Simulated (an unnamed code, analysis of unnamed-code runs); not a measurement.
# Charge state −1 of Au_Si in Si (Fd-3m), part 2 of 2

Wanted: the geometry of Au_Si at charge −1 in Si (Fd-3m), and the states that it brings. We take a cell of 64 host atoms with 1 Si taken out and 1 Au put in.

unnamed code; plane-wave PAW DFT, PBE; relaxation and single points of a defect supercell at fixed charge in a uniform background.

So far: Set-up; Relaxing the atoms, PBE.

**2. Relaxing the atoms, PBE (continued)**

Level of this step: plane-wave PAW DFT, PBE; relaxation of all atoms of a defect supercell at fixed charge in a uniform background (unnamed code).

The steps of the relaxation:

| step | energy less that of the first step (eV) | largest force component (eV/Å) |
| --- | --- | --- |
| 1 | 0.0000 | 1.2229 |
| 2 | -0.9984 | 0.3518 |
| 3 | -0.9070 | 0.6776 |
| 4 | -1.0901 | 0.1086 |
| 5 | -1.0687 | 0.3142 |
| 6 | -1.1010 | 0.0567 |
| 7 | -1.1013 | 0.1244 |
| 8 | -1.1054 | 0.0336 |
| 9 | -1.1013 | 0.0724 |
| 10 | -1.1067 | 0.0132 |
| 11 | -1.1069 | 0.0057 |

Relaxation steps 3, 5, 9 were tried and not accepted.

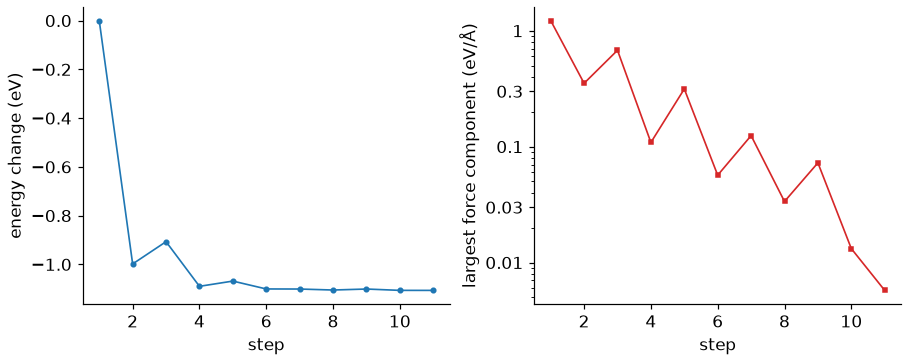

Energy and largest force along the relaxation.

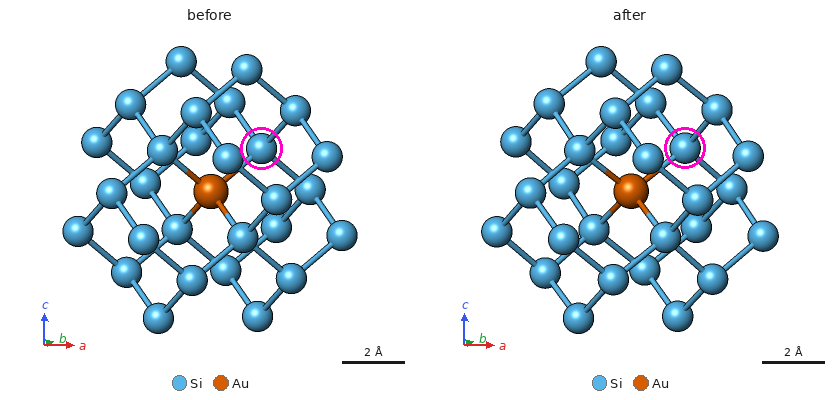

Before and after: the atoms that start within 5 Å of the centre. Si61, which moves most, is ringed if it is among them.

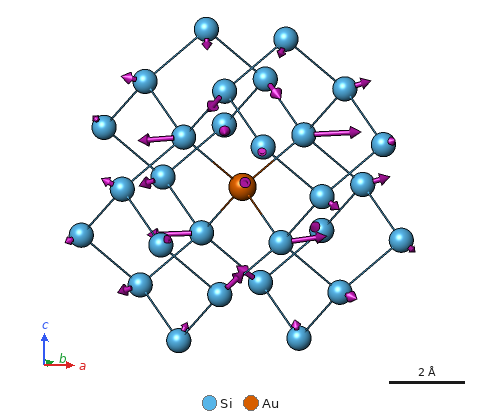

Displacements in the relaxation from the typed sites near the centre, exaggerated, the mean shift taken out; the longest in the cell stands for 0.11 Å.

The atoms that moved most (Å, from the sites as typed, ahead of the random displacement, the mean shift of all atoms taken out):

| atom | dx | dy | dz | length |
| --- | --- | --- | --- | --- |
| Si61 | 0.106 | 0.006 | 0.009 | 0.107 |
| Si23 | -0.102 | 0.003 | -0.008 | 0.102 |
| Si16 | -0.083 | 0.007 | -0.010 | 0.084 |
| Si38 | 0.078 | 0.012 | 0.013 | 0.081 |
| Si34 | 0.033 | 0.032 | 0.036 | 0.058 |
| Si42 | -0.032 | 0.029 | -0.036 | 0.057 |
| Si58 | 0.033 | -0.034 | -0.029 | 0.056 |
| Si50 | -0.032 | -0.035 | 0.027 | 0.055 |

The largest force component ends at 0.0057 eV/Å, within the tolerance of 0.01 eV/Å. The energy fell by 1.11 eV, counted from the randomly displaced start.

Neighbours of Au57 at the end:

```
atom  distance (Å)
Si61         2.419
Si23         2.420
Si16         2.421
Si38         2.422
Si58         3.797
Si50         3.806
Si42         3.840
Si34         3.846
Si28         3.877
Si60         3.881
Si27         3.890
Si51         3.899
Si59         3.899
Si19         3.904
```

**3. Single point**

The relaxed structure is kept and the sampling changed to a 2×2×2 shifted mesh. This run also reports how far each state near the gap is spread, and the spin density at the nuclei.

The sampling is now a 2×2×2 shifted mesh.

Input file qm1_M2.point/input.yaml:

```yaml
crystal:
  checkpoint: "../qm1_M2.relax_smeared.run"
  host: checkpoint
total_charge: -1
basis:
  ecutwfc: 420
  xc_grid: 2
hamiltonian:
  xc: pbe
kpoints:
  mp_grid: { grid: [2, 2, 2], shift: [0.5, 0.5, 0.5] }
magnetization:
  spin_polarized: true
  initial_magnetization: 2
  spin_locking: { lock_magnetization: hard }
scf:
  occupations: { method: fermi_dirac, width: 0.01 }
  max_iter: 80
output:
  forces: true
  eigenvalues: true
  charged_corrections:
    epsilon: 12.98
    static_epsilon: 12.98
    defect_position: [0.5, 0.5, 0.5]
  eigenstates: { localisation: true }
  populations: true
  efg: {}
checkpoint:
  read: "../qm1_M2.relax_smeared.run"
  write: "../qm1_M2.point.run"
  compress: false
  write_wavefunctions: false
  write_every: 100000
```

Run with:

```sh
$ dft run input.yaml --threads 4 --pin off --max-ram 8478MiB --backend cpu --events-out ev --progress --plain --runs-dir out
```

Numbers of over 12 decimals in the logs are rounded to 6 here.

Log:

```text
[...]
crystal.checkpoint: the structure is that of <dir>, a `relax` run, at its step 11: its result, under pbe at a charge of -1 e; 64 atoms read, 0 with a starting moment; crystal.structure_sha256 for this input is
Au: output.efg is read without spin–orbit coupling, which moves field gradients at and beside such atoms by some per cent and up to a factor of two; PAW files take it under magnetization.noncollinear and magnetization.spin_orbit
[...]
Crystal: 64 atoms, lattice volume = 1309.210 Å³
Basis set: ecut = 420 eV, 25677 PW (Γ), exchange–correlation on 150×150×150 points (8 copies of the dense FFT grid, shifted against one another)
Bands: 201, of which v1, the nominal top of the filled ones, is band 136 counted from 1 (135 counted from 0)
Symmetry: 1 space group operations
[...]
k-points: 4 of 8 (time reversal used)
[...]
Stability of the state it starts from, as read at its close in the collinear treatment: not read negative (Ritz values of 1 − χ₀K, real part plus size of imaginary part, from 0.89 to 1.3, by its mixing steps under no symmetry); [...]
Starting moments: Σ|m| = 2 μB on 64 of 64 sites; this step starts from the density that it was given
[...]
iter 1 solved again at ethr=6.26e-5 eV; its pass at ethr=3.10e-3 eV (dr2=1.70e-1 eV) is discarded
SCF iter   1: F=—  HF=-53197.353831 eV  |F-HF|=—  |Δ(HF+E_count)|=         —  Δρ=1.54e-3 (↑1.48e-3 ↓1.54e-3)  dr2=1.61e-1  dr2_m=3.61e-3  M=2.000 μB ∫|m|=2.050 μB  β_m=0.30  ethr=6.26e-5  ⟨swp⟩=9.6  Hψ=11971  notcnv=0  defer=16
[...]
spin=Collinear: Resta preconditioning applied to the charge; magnetization (m = ρ↑ − ρ↓) channel mixes plain (no charge-response kernel on spin).
SCF iter   2: F=—  HF=-53197.339222 eV  |F-HF|=—  |Δ(HF+E_count)|=   1.46e-2  Δρ=1.12e-3 (↑1.07e-3 ↓1.12e-3)  dr2=7.96e-2  dr2_m=2.18e-3  M=2.000 μB ∫|m|=2.043 μB  β_m=0.65  ethr=5.92e-5  ⟨swp⟩=1.6  Hψ=1830  notcnv=0  defer=11
[...]
SCF iter   9: F=-53197.330759 eV  HF=-53197.330759 eV  |F-HF|=4.22e-10  |Δ(HF+E_count)|=   1.95e-8  Δρ=1.93e-7 (↑1.80e-7 ↓1.93e-7)  dr2=3.23e-9  dr2_m=5.57e-11  M=2.000 μB ∫|m|=2.031 μB  ethr=9.20e-12  ⟨swp⟩=3.0  Hψ=3584  notcnv=0
SCF 1 converged in 9 iterations: F = -53197.330759 eV  dr2 = 3.23e-9
[...]
SCF converged after 9 iterations
[...]
Magnetization: 2.0000 μB (137.0000 up, 135.0000 down)
Absolute magnetization: 2.0330 μB (∫|ρ↑−ρ↓|, with the PAW one-centre terms)
[...]
Per-site moments (μB) at R_I (Å): [(0.0022824, 0.979739), (0.000900151, 0.975628), (0.000669812, 0.975190), [... 61 left out ...]
Free energy (F): -53197.330759 eV
[...]
Internal energy: -53197.330759 eV  (E = F + TS)
E sigma→0 (E₀):  -53197.330759 eV
Fermi energy:    6.651134 (↑ 6.856035, ↓ 6.433442) eV
[...]
--- Forces (eV/Å), atoms counted from 1 ---
  atom   1  Si     0.00322466    -0.03462946    -0.00714688
  atom   2  Si    -0.02962249     0.04053286     0.02410166
  [... 13 atoms left out ...]
  atom  16  Si     0.33070281    -0.02103808     0.02771247
  [... 6 atoms left out ...]
  atom  23  Si     0.36114543     0.01437829     0.00093643
  [... 10 atoms left out ...]
  atom  34  Si     0.09845409    -0.02759178    -0.04153098
  [... 3 atoms left out ...]
  atom  38  Si    -0.32876657    -0.02904786    -0.03143881
  [... 3 atoms left out ...]
  atom  42  Si    -0.09628490    -0.02412420     0.04428479
  [... 1 atom left out ...]
  atom  44  Si    -0.00236884    -0.02714419     0.09589234
  [... 5 atoms left out ...]
  atom  50  Si    -0.09472552     0.05086131    -0.02838928
  [... 6 atoms left out ...]
  atom  57  Au     0.00543641    -0.04444288    -0.00908036
  atom  58  Si     0.09724922     0.05031155     0.03526388
  [... 2 atoms left out ...]
  atom  61  Si    -0.37160031     0.01065542    -0.00063565
  [... 3 atoms left out ...]
  max |Σ_I F_I| component: 4.72e-6 eV/Å
--- PAW observables at the nuclei: V_zz in 10²¹ V/m², potentials from the cell's mean, atoms counted from 1 ---
  [... 30 lines on atoms farther from the defect left out ...]
  atom  16  Si V_zz =    +0.761771   η = 0.1521   by run symmetry: allowed
            electrostatic potential = -1358.552672 V   contact ρ = 12811.684357 e/Å³   contact ρ_s (e/Å³): all electrons +0.475185, valence +0.478525
  [... 12 lines on atoms farther from the defect left out ...]
  atom  23  Si V_zz =    +0.795367   η = 0.1385   by run symmetry: allowed
[...]
atom  34  Si V_zz =    -0.805464   η = 0.4981   by run symmetry: allowed
[...]
atom  38  Si V_zz =    +0.763284   η = 0.1354   by run symmetry: allowed
[...]
atom  42  Si V_zz =    -0.801278   η = 0.5013   by run symmetry: allowed
[...]
atom  44  Si V_zz =    -0.733035   η = 0.1798   by run symmetry: allowed
[...]
atom  50  Si V_zz =    -0.801085   η = 0.5444   by run symmetry: allowed
[...]
atom  57  Au V_zz =    -9.025843   η = 0.0231   by run symmetry: allowed
[...]
atom  58  Si V_zz =    -0.805026   η = 0.5636   by run symmetry: allowed
[...]
atom  61  Si V_zz =    +0.812244   η = 0.1056   by run symmetry: allowed
[...]
--- Charged-cell corrections in eV (Makov–Payne, q = -1.000 e, ε = 12.980) ---
[...]
E_corr1          = +0.143863  (monopole, q²α_M/2εL)
[...]
--- Band table (eV; the first three rows and the last of 8) ---
[...]
[... further k-points left out ...]
--- Löwdin populations: 64 sites ---
  site symbol       q [e]    m [muB]
     0     Si      3.9760     0.0049
     1     Si      3.9722     0.0010
  [... 13 atoms left out ...]
    15     Si      4.1444     0.2490
  [... 6 atoms left out ...]
    22     Si      4.1454     0.2473
  [... 10 atoms left out ...]
    33     Si      3.9716     0.0191
  [... 3 atoms left out ...]
    37     Si      4.1440     0.2496
  [... 3 atoms left out ...]
    41     Si      3.9715     0.0189
  [... 1 atom left out ...]
    43     Si      3.9687     0.0157
  [... 5 atoms left out ...]
    49     Si      3.9709     0.0181
  [... 6 atoms left out ...]
    56     Au     18.3669     0.1146
    57     Si      3.9707     0.0179
  [... 2 atoms left out ...]
    60     Si      4.1455     0.2471
  [... 3 atoms left out ...]
  spilling = 0.009669 (of n_electrons = 272.000000)
```

Elapsed: 3.4 min, on 4 threads of Arm Neoverse V2, shared host; peak memory 5.2 GiB; 12 min of CPU time.

In the SCF lines HF is the Harris–Foulkes energy and dr2 the Hartree energy of the density residual, in eV; the loop may stop once dr2 is under the threshold and the program's other checks hold. Hψ counts applications of the Hamiltonian.

Under PBE at a 2×2×2 shifted mesh the largest force component on this structure is 0.37 eV/Å, so it isn't at rest in these settings.

From eigenstates.tsv, first k-point; energies on the run's zero. The participation number counts the atoms that a state is spread over, of 64; bands count from 0.

```
spin  band  energy (eV)  occupation  participation  largest share on  share
down   129        5.235        1.00           43.5               Si1   0.06
down   130        5.249        1.00           44.5               Si1   0.05
down   131        5.385        1.00           55.0              Si42   0.02
down   132        5.713        1.00           53.6               Si7   0.03
down   133        5.729        1.00           52.7              Si25   0.03
down   134        6.160        1.00           11.2              Si61   0.20
down   135        6.705        0.00           12.8              Si38   0.19
down   136        6.815        0.00           13.1              Au57   0.16
down   137        7.122        0.00           60.9               Si5   0.03
down   138        7.143        0.00           61.2               Si2   0.02
down   139        7.163        0.00           61.2              Si56   0.02
  up   131        5.367        1.00           55.1              Si42   0.02
  up   132        5.681        1.00           52.6               Si7   0.03
  up   133        5.694        1.00           51.6              Si25   0.04
  up   134        5.957        1.00           11.4              Si61   0.20
  up   135        6.510        1.00           13.7              Si38   0.18
  up   136        6.608        1.00           13.6              Au57   0.16
  up   137        7.104        0.00           61.2               Si5   0.02
  up   138        7.127        0.00           61.1              Si26   0.02
  up   139        7.146        0.00           61.0              Si56   0.02
  up   140        7.553        0.00           60.5               Si7   0.02
  up   141        7.557        0.00           61.1               Si8   0.02
```

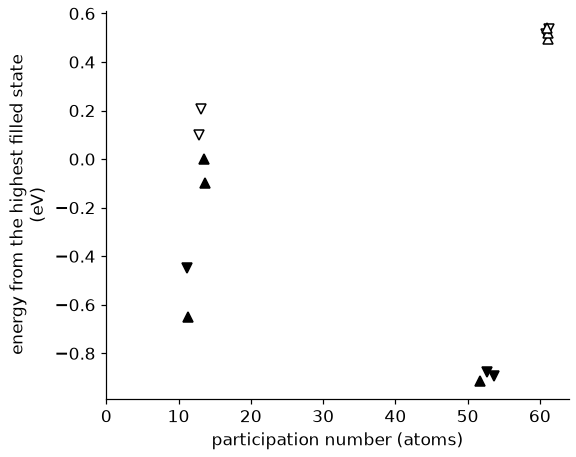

States next to the filling edge at the first k-point: energy against spread. Filled marks are occupied, open marks empty; triangles up and down are the spins.

Under PBE at the first k-point of a 2×2×2 shifted mesh, the highest filled state is spin up, spread over 14 of 64 atoms, and the lowest empty one, 0.10 eV above it, is spin down, spread over 13 of 64 atoms.

Valence electrons by atom (Löwdin), nearest atoms first, with the excess over far atoms of the same element, which can also hold differences between inequivalent host sites (the log counts sites from 0):

| atom | distance from the centre (Å) | electrons | excess |
| --- | --- | --- | --- |
| Au57 | 0.04 | 18.367 | - |
| Si38 | 2.40 | 4.144 | 0.168 |
| Si16 | 2.40 | 4.144 | 0.169 |
| Si61 | 2.44 | 4.146 | 0.170 |
| Si23 | 2.44 | 4.145 | 0.170 |
| Si42 | 3.81 | 3.971 | -0.004 |
| Si34 | 3.82 | 3.972 | -0.004 |
| Si58 | 3.82 | 3.971 | -0.005 |

The largest moments in the atoms' spheres: Au57 0.12, Si38 0.08, Si16 0.08, Si23 0.08, Si61 0.08, Si33 0.02 μB.

Contact couplings A = (2/3) μ0 ge μB gN μN ρs / (2S h), for each element's most abundant magnetic isotope:

```csv
atom,isotope,distance from the centre (Å),contact spin density (e/Å³),A (MHz)
Si38,29Si,2.40,0.493,-32.4
Si16,29Si,2.40,0.475,-31.3
Si23,29Si,2.44,0.420,-27.7
Si61,29Si,2.44,0.411,-27.1
Au57,197Au,0.04,-3.31,-19.0
Si62,29Si,5.96,0.133,-8.8
Si24,29Si,5.96,0.131,-8.6
Si33,29Si,7.72,0.129,-8.5
Si15,29Si,5.94,0.124,-8.2
Si37,29Si,5.95,0.124,-8.1
```

From the caveats of place-levels on the PBE run of this state at a 2×2×2 shifted mesh, each cut to its opening words:

- charge −1 (2 μB): how wide its charge is, is not read beside other atoms or cores, and a band state would take no correction
- charge −1 (2 μB): its displacements don't fall off away from the defect: farther atoms stand 0.016 Å off the host's places

**4. Summary of results**

```
charge                                                                 : −1
total moment                                                           : 2.00 μB, locked in the input
energy over the lowest state of this charge, uncorrected               : 0.02 eV
energy gained in the first finished relaxation of this state as set up : 1.11 eV, from the randomly displaced start
largest displacement from the ideal sites                              : 0.11 Å
neighbours of Au57                                                     : Si 2.42, Si 2.42, Si 2.42, Si 2.42, Si 3.80, Si 3.81, Si 3.84, Si 3.85 Å
correction by place-levels, image charge and alignment (PBE)           : -0.02 eV
move of Au57 off its site                                              : 0.03 Å
highest filled state at the first k-point                              : spin up, spread over 14 of 64 atoms
lowest empty state at the first k-point                                : 0.10 eV above it, spin down, spread over 13 of 64 atoms
```

At charge −1 the cell relaxes by 1.11 eV from its start (a figure that depends in part on that start) in its first finished relaxation; after the last one (PBE) atoms stand up to 0.11 Å from the ideal sites; at the first k-point the highest filled state is spread over 14 of 64 atoms and the lowest empty one lies 0.10 eV above it. place-levels (PBE) holds charge −1 at 0 μB (lowest) and 2 μB (0.03 eV over the lowest), and puts (0/−1) at 0.51 eV above the valence top, with a gap of 0.61 eV. Another run of this charge, with another spin or start, lies 0.02 eV lower under PBE at a 2×2×2 shifted mesh, a margin that sampling or further relaxation can turn. The energy fell by 1.107 eV from the randomly displaced start; against the sites as typed, Si61 ends farthest off, by 0.11 Å, once the mean shift is taken out. Keep in mind: PBE makes the gap too small and tends to spread out bound carriers; spin–orbit coupling, which can matter with heavy atoms, is left out; force components of up to 0.37 eV/Å remain in a run at the final settings.

[Logs are printed without paths, hosts, clocks, repeated set-up lines and the standing remarks that a program may print on its own settings, such as how far it seeks lower states.]

[Hosts, paths, dates, database ids (printed as entryN), source tags and the programs' standing remarks are cut or masked in the printed files.]

[A defect's name tells the site on which it was built; relaxed atoms can leave that site.]

[For some hosts the program warned that the k-mesh of the response run may be too coarse for force constants and the static dielectric constant; such warnings are not shown here.]
